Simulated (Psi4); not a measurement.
# H2CO (formaldehyde): revPBE/def2-TZVPP

Aim: the vertical ionisation energy of H2CO (formaldehyde) at revPBE/def2-TZVPP, from 2 runs. 

The results are computed with Psi4 1.11.

**Experimental background.**

From NIST CCCBDB, for the gas: vertical ionisation energy 10.88 eV; dipole moment 2.33 D.

The runs below are set against these values where they give the same quantity.

## Step 1: The structure to begin with

H2CO has 4 atoms, charge 0, and is taken as a singlet. As SMILES, `C=O`. The shape is that of a PBE0-D4/def2-TZVP optimisation.

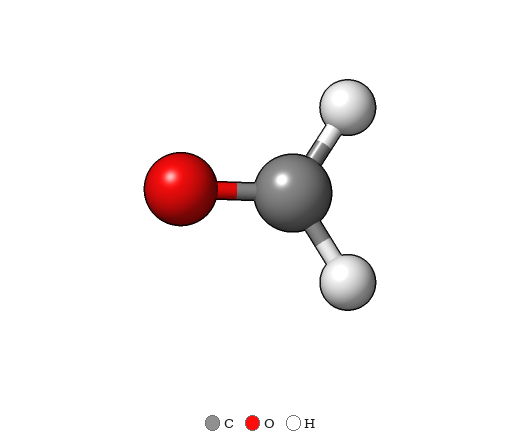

Viewed from a chosen angle; carbon grey, oxygen red, hydrogen white.

## Step 2: A single-point energy at revPBE/def2-TZVPP

File run.py:

```python
import psi4

psi4.set_memory('1600 MB')
psi4.set_num_threads(1)
psi4.core.set_output_file('psi4.out', False)

geom = psi4.geometry("""
C
O 1 1.195366
H 1 1.108684 2 122.0273
H 1 1.108774 3 115.9503 2 179.9965
symmetry c1
""")

psi4.set_options({
    'basis': 'def2-TZVPP',
    'reference': 'rks',
    'puream': True,
    'e_convergence': 1e-09,
    'd_convergence': 1e-08,
    'scf_type': 'pk',
    'dft_radial_points': 99,
    'dft_spherical_points': 590,
})

e_tot, wfn = psi4.energy('revpbe', return_wfn=True)
psi4.oeprop(wfn, 'LOWDIN_CHARGES', 'MULLIKEN_CHARGES', 'WIBERG_LOWDIN_INDICES')
print(f'revpbe energy: {e_tot:.10f} Eh')
```

Started as:

```bash
$ python run.py
```

psi4.out:

```text
[...]
  Running in c1 symmetry.
[...]
  Nuclear repulsion =   31.458071317381854
[...]
  Multiplicity = 1
[...]
  Nalpha       = 8
  Nbeta        = 8
[...]
    Number of basis functions: 90
[...]
   @RKS iter   1:  -114.36044721385969   -2.52724e-01   6.78723e-03 ADIIS/DIIS
[...]
   @RKS iter  10:  -114.51994039861773   -8.52651e-14   1.29228e-09 DIIS
[...]
    Orbital Energies [Eh]
    ---------------------
    Doubly Occupied:
       1A    -18.780298     2A     -9.986969     3A     -0.983052
       4A     -0.575228     5A     -0.445656     6A     -0.401309
       7A     -0.369575     8A     -0.225866
[...]
  @RKS Final Energy:  -114.51994039861773
   => Energetics <=
    Nuclear Repulsion Energy =             31.4580713173818545
    One-Electron Energy =                -217.8249245735733552
    Two-Electron Energy =                  86.5340029269879096
    DFT Exchange-Correlation Energy =     -14.6870900694141540
    Empirical Dispersion Energy =           0.0000000000000000
    VV10 Nonlocal Energy =                  0.0000000000000000
    Total Energy =                       -114.5199403986177344
[...]
 Multipole Moments:
 ------------------------------------------------------------------------------------
     Multipole            Electronic (a.u.)      Nuclear  (a.u.)        Total (a.u.)
 ------------------------------------------------------------------------------------
 L = 1.  Multiply by 2.5417464519 to convert [e a0] to [Debye]
 Dipole X            :          0.0000446           -0.0000532           -0.0000087
 Dipole Y            :          0.0001573           -0.0001107            0.0000466
 Dipole Z            :          1.3964704           -2.2199749           -0.8235044
 Magnitude           :                                                    0.8235044
[...]
  Mulliken Charges: (a.u.)
   Center  Symbol    Alpha    Beta     Spin     Total
       1     C     2.94074  2.94074  0.00000  0.11851
       2     O     4.10620  4.10620  0.00000 -0.21239
       3     H     0.47653  0.47653  0.00000  0.04695
       4     H     0.47654  0.47654  0.00000  0.04693
   Total alpha =  8.00000, Total beta =  8.00000, Total charge = -0.00000
  Lowdin Charges: (a.u.)
   Center  Symbol    Alpha    Beta     Spin     Total
       1     C     3.05704  3.05704  0.00000 -0.11409
       2     O     3.91471  3.91471  0.00000  0.17058
[...]
```

On the terminal:

```text
revpbe energy: -114.5199403986 Eh
```

Run time: 7.8 s. Hardware: 1 thread of AMD EPYC 9B14 (Zen 4), shared host; peak memory 0.89 GiB.

## Step 3: The doublet cation: energy and gradient at U-revPBE/def2-TZVPP

File input.inp:

```
memory 1600 mb

molecule {
  1 2
  C     -0.002800    -0.002200    -0.003300
  O      0.692000     0.544400     0.801300
  H     -0.544800     0.559700    -0.790500
  H     -0.144300    -1.101900    -0.007500
  symmetry c1
}

set basis def2-TZVPP
set reference uks
set puream true
set e_convergence 1e-09
set d_convergence 1e-08
set scf_type pk
set dft_radial_points 99
set dft_spherical_points 590
set maxiter 100

E, wfn = gradient("revpbe", return_wfn=True)
oeprop(wfn, "QUADRUPOLE", "MAYER_INDICES", "WIBERG_LOWDIN_INDICES")
```

Started as:

```bash
$ psi4 -n 1 input.inp input.out
```

input.out:

```text
[...]
  Running in c1 symmetry.
[...]
  Nuclear repulsion =   31.458073186441517
[...]
  Multiplicity = 2
[...]
  Nalpha       = 8
  Nbeta        = 7
[...]
    Number of basis functions: 90
[...]
   @UKS iter   1:  -114.09322190134029    1.45016e-02   3.27251e-03 DIIS/ADIIS
[...]
   @UKS iter  11:  -114.12821390979317   -3.99325e-12   2.18858e-09 DIIS
[...]
   @S^2 Observed:                7.552973116E-01
[...]
    Orbital Energies [Eh]
    ---------------------
    Alpha Occupied:
       1A    -19.227695     2A    -10.347529     3A     -1.393081
       4A     -0.930875     5A     -0.826269     6A     -0.782091
       7A     -0.741010     8A     -0.637151
    Alpha Virtual:
       9A     -0.430663    10A     -0.218738    11A     -0.169943
      12A     -0.160059    13A     -0.067381    14A     -0.058214
      15A     -0.019464    16A      0.091231    17A      0.112785
      18A      0.116628    19A      0.130622    20A      0.182004
      21A      0.190296    22A      0.290004    23A      0.389708
      24A      0.408447    25A      0.481787    26A      0.518634
[...]
  @UKS Final Energy:  -114.12821390979317
   => Energetics <=
    Nuclear Repulsion Energy =             31.4580731864415171
    One-Electron Energy =                -211.8396386556036077
    Two-Electron Energy =                  80.5782023100579750
    DFT Exchange-Correlation Energy =     -14.3248507506890537
    Empirical Dispersion Energy =           0.0000000000000000
    VV10 Nonlocal Energy =                  0.0000000000000000
    Total Energy =                       -114.1282139097931747
[...]
  -Total Gradient:
     Atom            X                  Y                   Z
    ------   -----------------  -----------------  -----------------
       1       -0.005317917393    -0.004142793740    -0.006171982679
       2       -0.000046982054    -0.000036705833    -0.000051856948
       3        0.005321319084    -0.008823247724     0.008265375381
       4        0.000043211172     0.013002457010    -0.002041963544
[...]
 Multipole Moments:
 ------------------------------------------------------------------------------------
     Multipole            Electronic (a.u.)      Nuclear  (a.u.)        Total (a.u.)
 ------------------------------------------------------------------------------------
 L = 1.  Multiply by 2.5417464519 to convert [e a0] to [Debye]
 Dipole X            :          0.5022233           -1.2903665           -0.7881433
 Dipole Y            :          0.3951269           -1.0152113           -0.6200844
 Dipole Z            :          0.5815319           -1.4941846           -0.9126527
 Magnitude           :                                                    1.3559534
 L = 2.  Multiply by 1.3450342976 to convert [e a0^2] to [Debye ang]
 Quadrupole XX       :        -15.7772104            9.7119151           -6.0652953
 Quadrupole XY       :         -5.7671678            6.2270580            0.4598903
[...]
```

Wall time 16 s (1 thread of AMD EPYC 9B14 (Zen 4), shared host); peak memory 0.89 GiB.

## Step 4: Outcome

Level: revPBE/def2-TZVPP.

```
                                          quantity          value
                        singlet H2CO: total energy  -114.51994 Eh
                       singlet H2CO: dipole moment         2.09 D
                         singlet H2CO: HOMO energy       -6.15 eV
                         singlet H2CO: LUMO energy       -2.42 eV
                       singlet H2CO: HOMO–LUMO gap        3.72 eV
                      doublet cation: total energy  -114.12821 Eh
doublet cation: HOMO energy (highest over α and β)      -17.34 eV
 doublet cation: LUMO energy (lowest over α and β)      -15.20 eV
                              doublet cation: ⟨S²⟩          0.755
          doublet cation: largest force on an atom     0.679 eV/Å
vertical ionisation energy (to the doublet cation)      10.659 eV
```

What this shows: The vertical ionisation energy comes to 10.66 eV (1028 kJ/mol). The negative HOMO energy of the first species, 6.15 eV, lies 4.51 eV below that difference. The measured vertical value is 10.88 eV (NIST CCCBDB): this level is 0.22 eV (2.0 %) too low. Mulliken charges (singlet H2CO) run from -0.21 on O2 to +0.12 on C1. At revPBE/def2-TZVPP: The measured dipole moment is 2.33 D (NIST CCCBDB); the computed value is 0.24 D (10 %) too low.
